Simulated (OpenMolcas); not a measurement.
## Run report: Ni³⁺, multiconfigurational calculation

Ni³⁺, among 6 point charges of −2.2 e at 2.08 Å, octahedron (Oh), whose field is part of the energies. Computed at this level: state-averaged SS-CASPT2, IPEA shift 0.25, imaginary shift 0.1 hartree, closed shells 3s 3p correlated, active space 7 electrons in the shell 3d, basis ANO-RCC-VDZP, DKH2 scalar Hamiltonian, spin-orbit coupling by RASSI with atomic mean-field integrals (OpenMolcas).

## The input
```
&GATEWAY
Coord
1

Ni 0.0 0.0 0.0
Basis=ANO-RCC-VDZP
Group=XYZ
NoMove
AngMom=0.0 0.0 0.0
AMFI
XField
3 Angstrom 0
2.080000 0.000000 0.000000 -2.200000
0.000000 2.080000 0.000000 -2.200000
0.000000 0.000000 2.080000 -2.200000
&SEWARD
&RASSCF
FileOrb=start.orb
Symmetry=1
Spin=4
nActEl=7 0 0
Inactive=3 6
Ras2=5 0
CIRoot=10 10 1
SDav=10
CIMx=300
Iter=120 100
PrWF=0.3
OrbListing=Nothing
MaxOrb=0
>>> COPY $Project.JobIph JOB001
&RASSCF
FileOrb=start.orb
Symmetry=1
Spin=2
nActEl=7 0 0
Inactive=3 6
Ras2=5 0
CIRoot=40 40 1
SDav=40
CIMx=300
Iter=120 100
PrWF=0.3
OrbListing=Nothing
MaxOrb=0
>>> COPY $Project.JobIph JOB002
&RASSI
NrOfJobIphs=2 10 40
1 2 3 4 5 6 7 8 9 10
1 2 3 4 5 6 7 8 9 10 11 12 13 14 15 16 17 18 19 20 21 22 23 24 25 26 27
28 29 30 31 32 33 34 35 36 37 38 39 40
IphNames
JOB001
JOB002
EJob
SpinOrbit
DIPRint=1.0
SOCoupling=1000.0
Subsets=2
Property=9
'ANGMOM' 1 'ANGMOM' 2 'ANGMOM' 3 'MLTPL  1' 1 'MLTPL  1' 2 'MLTPL  1' 3
'AMFI' 1 'AMFI' 2 'AMFI' 3
SOProperty=3
'ANGMOM' 1 'ANGMOM' 2 'ANGMOM' 3
>>> COPY JOB001 $Project.JobIph
&CASPT2
Multistate=10 1 2 3 4 5 6 7 8 9 10
NoMult
Frozen=2 3
IPEA=0.25
Imaginary=0.1
MaxIter=60
WThr=0.0 0.3 0.05
PrWF=0.5
NoMix
>>> COPY JOB002 $Project.JobIph
&CASPT2
Multistate=40 1 2 3 4 5 6 7 8 9 10 11 12 13 14 15 16 17 18 19 20 21 22
23 24 25 26 27 28 29 30 31 32 33 34 35 36 37 38 39 40
NoMult
Frozen=2 3
IPEA=0.25
Imaginary=0.1
MaxIter=60
WThr=0.0 0.3 0.05
PrWF=0.5
NoMix
```

The file start.orb holds starting orbitals from an earlier step. A driver script formed the levels outside the program, from RASSI's spin-orbit matrix and the CASPT2 energies (for multi-state variants, the effective Hamiltonian), averaged over the components of each term or state. The log and the time are those of the CASPT2 step.

Command:
```bash
OMP_NUM_THREADS=1 MOLCAS_MEM=1689 MOLCAS_PROJECT=a pymolcas a.inp > a.log  # once for each step of the input, in one work folder
```

## The program's output (extracts)
```
--- CASPT2 ---
Orbital specifications:
      -----------------------

      Symmetry species                           1   2
                                                ag  au
      Frozen orbitals                            2   3
      Inactive orbitals                          1   3
      Active orbitals                            5   0
      Secondary orbitals                         7  13
      Deleted orbitals                           0   0
      Number of basis functions                 15  19
Type of calculation                        SS-CASPT2
      Fock operator                              state-specific
      IPEA shift                                 0.25
      Real shift                                 0.00
      Imaginary shift                            0.10
      The input orbitals will be transformed to quasi-canonical
Reference energy:       -1527.0364983502
      E2 (Non-variational):      -0.3691691766
      Shift correction:          -0.0000833434
      E2 (Variational):          -0.3692525200
      Total energy:           -1527.4057508703
      Residual norm:              0.0000009304
      Reference weight:           0.95204
      Contributions to the CASPT2 correlation energy
      Active & Virtual Only:         -0.1473387403
      One Inactive Excited:          -0.1649072022
      Two Inactive Excited:          -0.0569232341
Reference energy:       -1527.0364983502
      E2 (Non-variational):      -0.3697992881
      Shift correction:          -0.0000844098
      E2 (Variational):          -0.3698836979
      Total energy:           -1527.4063820481
      Residual norm:              0.0000009257
      Reference weight:           0.95183
      Contributions to the CASPT2 correlation energy
      Active & Virtual Only:         -0.1477112923
      One Inactive Excited:          -0.1650999557
      Two Inactive Excited:          -0.0569880402
::    CASPT2 Root  1     Total energy:  -1527.40575087
::    CASPT2 Root  2     Total energy:  -1527.40638205
::    CASPT2 Root  3     Total energy:  -1527.40588126
::    CASPT2 Root  4     Total energy:  -1527.39141507
::    CASPT2 Root  5     Total energy:  -1527.39086861
::    CASPT2 Root  6     Total energy:  -1527.39102717
::    CASPT2 Root  7     Total energy:  -1527.37377557
::    CASPT2 Root  8     Total energy:  -1527.31226070
::    CASPT2 Root  9     Total energy:  -1527.31225857
::    CASPT2 Root 10     Total energy:  -1527.31209951
--- CASPT2 ---
Orbital specifications:
      -----------------------

      Symmetry species                           1   2
                                                ag  au
      Frozen orbitals                            2   3
      Inactive orbitals                          1   3
      Active orbitals                            5   0
      Secondary orbitals                         7  13
      Deleted orbitals                           0   0
      Number of basis functions                 15  19
Type of calculation                        SS-CASPT2
      Fock operator                              state-specific
      IPEA shift                                 0.25
      Real shift                                 0.00
      Imaginary shift                            0.10
      The input orbitals will be transformed to quasi-canonical
Reference energy:       -1526.9381523586
      E2 (Non-variational):      -0.3757520007
      Shift correction:          -0.0000837759
      E2 (Variational):          -0.3758357766
      Total energy:           -1527.3139881352
      Residual norm:              0.0000001584
      Reference weight:           0.95125
      Contributions to the CASPT2 correlation energy
      Active & Virtual Only:         -0.1496014172
      One Inactive Excited:          -0.1678585422
      Two Inactive Excited:          -0.0582920413
Reference energy:       -1526.9381523586
      E2 (Non-variational):      -0.3758713939
      Shift correction:          -0.0000838783
      E2 (Variational):          -0.3759552722
      Total energy:           -1527.3141076308
      Residual norm:              0.0000001501
      Reference weight:           0.95122
      Contributions to the CASPT2 correlation energy
      Active & Virtual Only:         -0.1496129638
      One Inactive Excited:          -0.1679667498
      Two Inactive Excited:          -0.0582916804
::    CASPT2 Root  1     Total energy:  -1527.31398814
::    CASPT2 Root  2     Total energy:  -1527.31410763
::    CASPT2 Root  3     Total energy:  -1527.31125481
::    CASPT2 Root  4     Total energy:  -1527.31122783
::    CASPT2 Root  5     Total energy:  -1527.31126741
::    CASPT2 Root  6     Total energy:  -1527.31052067
::    CASPT2 Root  7     Total energy:  -1527.31051274
::    CASPT2 Root  8     Total energy:  -1527.31074389
::    CASPT2 Root  9     Total energy:  -1527.30622757
::    CASPT2 Root 10     Total energy:  -1527.29245249
::    CASPT2 Root 11     Total energy:  -1527.29228137
::    CASPT2 Root 12     Total energy:  -1527.29221631
::    CASPT2 Root 13     Total energy:  -1527.27660238
::    CASPT2 Root 14     Total energy:  -1527.27660754
::    CASPT2 Root 15     Total energy:  -1527.27659772
::    CASPT2 Root 16     Total energy:  -1527.27608711
::    CASPT2 Root 17     Total energy:  -1527.27615937
::    CASPT2 Root 18     Total energy:  -1527.27612826
::    CASPT2 Root 19     Total energy:  -1527.27142478
::    CASPT2 Root 20     Total energy:  -1527.27180559
::    CASPT2 Root 21     Total energy:  -1527.26621808
::    CASPT2 Root 22     Total energy:  -1527.26621734
::    CASPT2 Root 23     Total energy:  -1527.26623894
::    CASPT2 Root 24     Total energy:  -1527.27151921
::    CASPT2 Root 25     Total energy:  -1527.27192089
::    CASPT2 Root 26     Total energy:  -1527.26722395
::    CASPT2 Root 27     Total energy:  -1527.26722843
::    CASPT2 Root 28     Total energy:  -1527.26711940
::    CASPT2 Root 29     Total energy:  -1527.19470846
::    CASPT2 Root 30     Total energy:  -1527.19474475
```

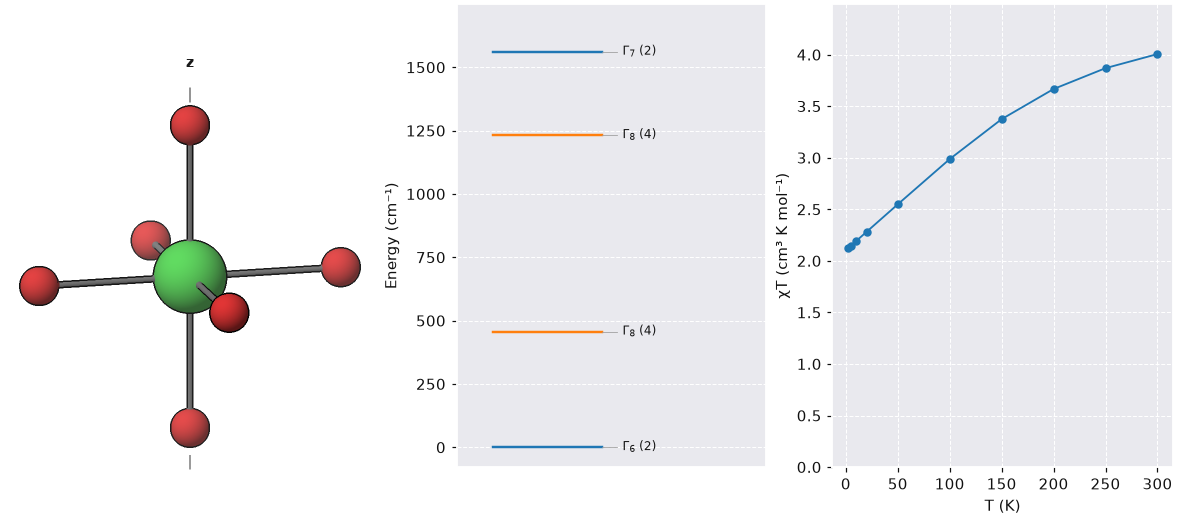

Fig. 1: Ni³⁺ (3d⁷) among 6 point charges of −2.2 e at 2.08 Å, arranged as: octahedron (Oh), with its levels and susceptibility. Labels give the representation in O, Td, D4 or D3 as the site allows (double group for half-integer spin) where it could be assigned and, in brackets, the degeneracy; spin-free states, where drawn, share the zero of the spin-orbit levels. Powder susceptibility by Van Vleck's formula. The ground level is Γ₆, a Kramers doublet, 100 % from states of spin multiplicity 4. Its principal g values are 4.74, 4.74 and 4.74, isotropic. The next level lies at 456 cm⁻¹ (Γ₈). χT is 2.12 cm³ K mol⁻¹ at 2 K and 4.01 at 300 K, an effective moment of 5.66 μB.

## Results in brief

- outcome: converged
- energy of the lowest spin-free term: −1527.40600 hartree
- energy of the lowest spin-orbit level: −1527.41090 hartree
- CASPT2 correlation energy: −0.3695 hartree
- largest spread among components of a term: 138.5 cm⁻¹
- lowest reference weight: 0.946
- hardware: 1 thread of AMD EPYC (Zen 5), 128 GiB of memory available, shared host
- wall time: 2.2 s

## Notes

The components of ⁴T1, which symmetry makes degenerate, are split by 139 cm⁻¹ in CASPT2, and those of 5 more by over 50 cm⁻¹. This is an artefact; the levels of such states rest on averages and are uncertain by about as much. To bear in mind: point charges lack covalency, field too small at true ligand charges; small active space favours high spin, ground spin may be wrong.
